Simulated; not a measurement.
# GaSb: what the fields show

Input

```
crystal:
  lattice:
    - [0.0, 3.0792588685, 3.0792588685]
    - [3.0792588685, 0.0, 3.0792588685]
    - [3.0792588685, 3.0792588685, 0.0]
  atoms:
    - { symbol: Sb, position: [0.75, 0.75, 0.75] }
    - { symbol: Ga, position: [0.0, 0.0, 0.0] }
hamiltonian:
  xc: pbe
  pseudopotentials: { kind: nc }
kpoints:
  mp_grid: { grid: [8, 8, 8] }
scf:
  occupations: { method: fermi_dirac, width: 0.05 }
output:
  forces: true
  stress: true
  eigenvalues: true
  write_density: true
  write_potential: true
  elf: true
  volumetric_format: npy
```

Command:

```sh
dft run input.yaml --threads 2 --pin off --max-ram 5120MiB --backend cpu --events-out ev --progress --plain --runs-dir out
```

Below, planes, directions and counts refer to the conventional cell (a = 6.16 Å, b = 6.16 Å, c = 6.16 Å, α = 90.00°, β = 90.00°, γ = 90.00°).

Space group F-43m.

These are results of an electronic-structure code, Kohn-Sham DFT of a periodic cell, PBE, NC, not measurements.

In a pseudopotential calculation such maps are meaningful between the atoms, not at the nuclei.

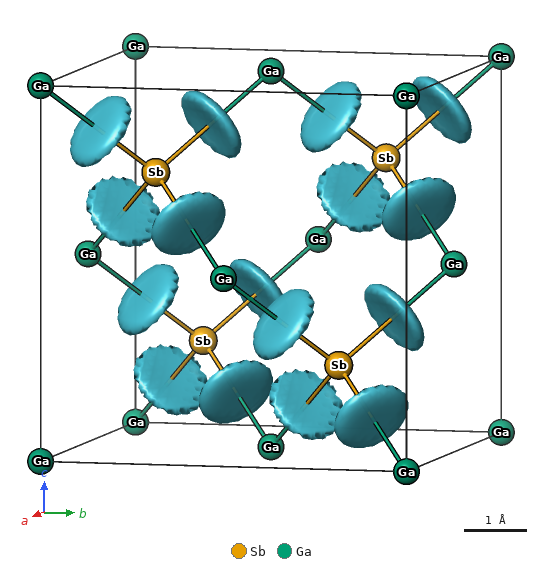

Figure 1. Isosurface of the ELF at 0.65 (cyan), seen slightly off an axis. Only the valence region is drawn (cores and ρ < 0.01 e/Å³ removed). Sticks mark near contacts.

What do the ELF domains correspond to?

At this value the surface marks out 16 regions between bonded Ga–Sb atoms (shared pairs), counted in one cell of 8 atoms. Regions shared between cells count once. Along the contacts the grid gives the following. Ga–Sb (2.67 Å): the ELF peaks at about 0.70 between the atoms.

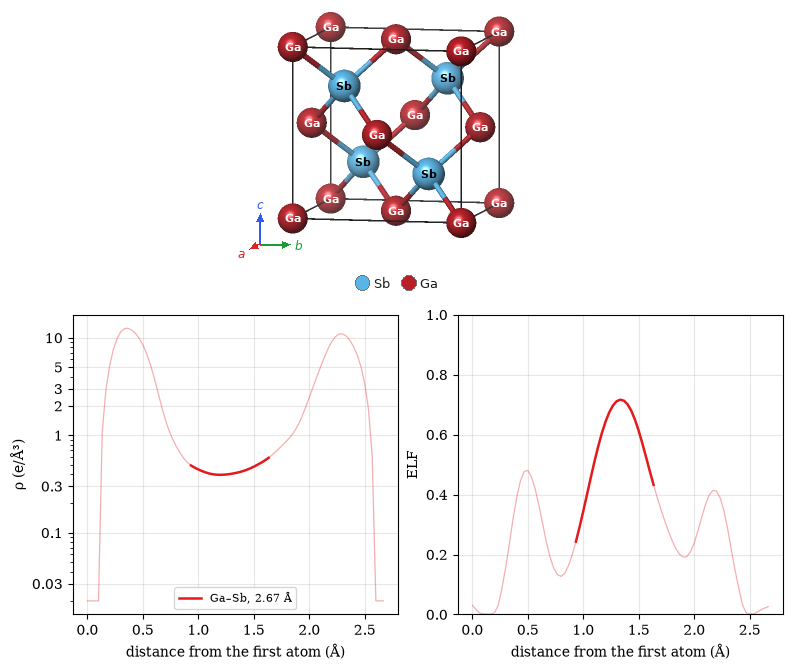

Figure 2. Valence electron density and electron localisation function along straight lines between neighbouring atoms. Thin, pale parts lie inside the atomic spheres. The structure is drawn too.

What can be read from the curves?

Ga–Sb (2.67 Å): ρ at the midpoint is about 0.41 e/Å³; the ELF peaks at about 0.70 between the atoms.

The PBE single point behind this (2 atoms in its input) took 8 s on 2 threads of Arm Neoverse V1, with a peak memory of 0.38 GiB. The host was shared, so the time is rough. The program was a development build.
